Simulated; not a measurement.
## Electronic structure of CeN in real space

```
Ce N
1.0
     2.51375    0.00000   -2.51375
     0.00000    2.51375    2.51375
    10.05501  -10.05501   10.05501
Ce N
6 6
Direct
  0.66667 0.33333 0.33333
  0.33333 0.66667 0.66667
  0.00000 0.00000 0.00000
  0.66667 0.33333 0.83333
  0.00000 0.00000 0.50000
  0.33333 0.66667 0.16667
  0.00000 0.00000 0.75000
  0.66667 0.33333 0.08333
  0.33333 0.66667 0.41667
  0.66667 0.33333 0.58333
  0.33333 0.66667 0.91667
  0.00000 0.00000 0.25000
```

Space group Fm-3m; computed pressure about 18 GPa in this cell; the SCF solution may not be the lowest one; Hubbard U of 4.05 eV on Ce f only; spin-polarised.

Method: DFT, PAW plane waves, r2SCAN+U.

The density is the valence pseudo-density of a PAW calculation; it isn't the true density close to the nuclei.

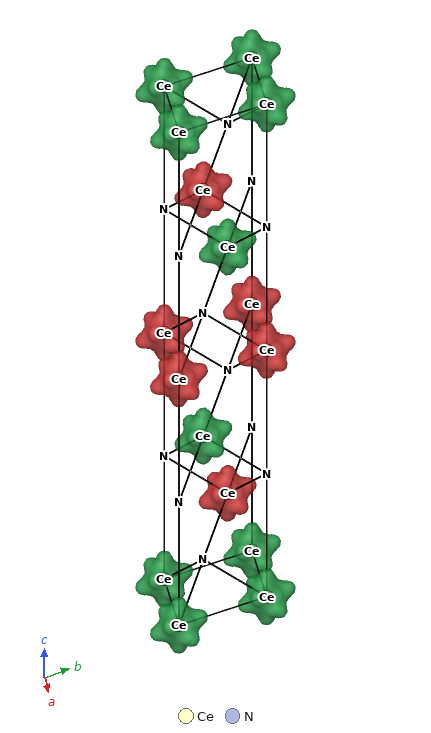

Figure 1. Isosurfaces of the spin density at +0.15 (green) and −0.15 e/Å³ (red), seen at an oblique angle. Sticks mark near contacts.

**Which atoms carry the moments, and with what signs?**

The spin density sits on Ce: +0.9 μB (×3) and −0.9 μB (×3) in one cell of 12 atoms: antiferromagnetic in this solution, which needn't be the ground state, with some nearest magnetic neighbours parallel and some opposed. The cell of the calculation (4 atoms) carries 0.0 μB of net spin moment.

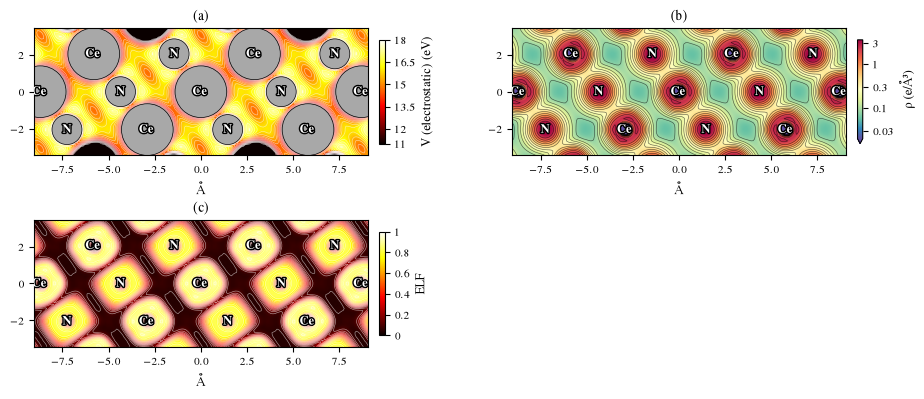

Figure 2. (a) electrostatic potential energy of an electron; (b) valence electron density; (c) ELF on the (110) plane of the cell of the magnetic structure. Grey discs cover the atomic cores in the potential map.

**Describe what can be read from this map.**

The plane passes through Ce and N nuclei. Ce–N (2.51 Å): the density is about 0.4 e/Å³ at the midpoint; the ELF peaks at about 0.80 in the valence shell of N, 0.7 Å from its nucleus, and drops to about 0.20 between the two atoms: no shared electron pair shows on this line. Between the atoms the lowest density in this plane is 0.06 e/Å³. The features right at Ce lie inside the PAW spheres, where the map follows smoothed inner orbitals and isn't to be read closely. Outside the cores the potential energy rises away from the atoms and is highest about 1.1 Å from the nearest atoms; its zero is arbitrary.

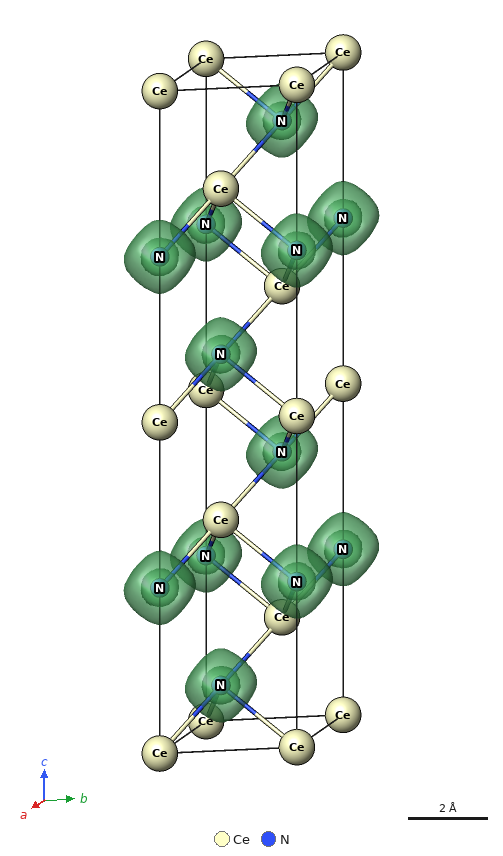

Figure 3. Isosurface of the electron localisation function at 0.75 (green), seen slightly off an axis. Core shells and regions of very low density are left out. Sticks mark near contacts.

**Describe the localisation domains.**

The ELF exceeds this value in six regions wrapped around N (the valence shell of each), counted in one cell of 12 atoms. Any copies at cell faces, edges or corners count once.

**What Bader charges does the calculation give?**

Electrons move from Ce towards N. Bader charges: Ce +1.75 and N −1.75 e.

The run behind this (4 atoms in its input) took 98 s (wall time) on one thread (processor not recorded). Launch command: `dft run input.yaml --threads 1 --pin off --max-ram 2560MiB --backend cpu --events-out ev --progress --plain --runs-dir out`. The program was a development build.
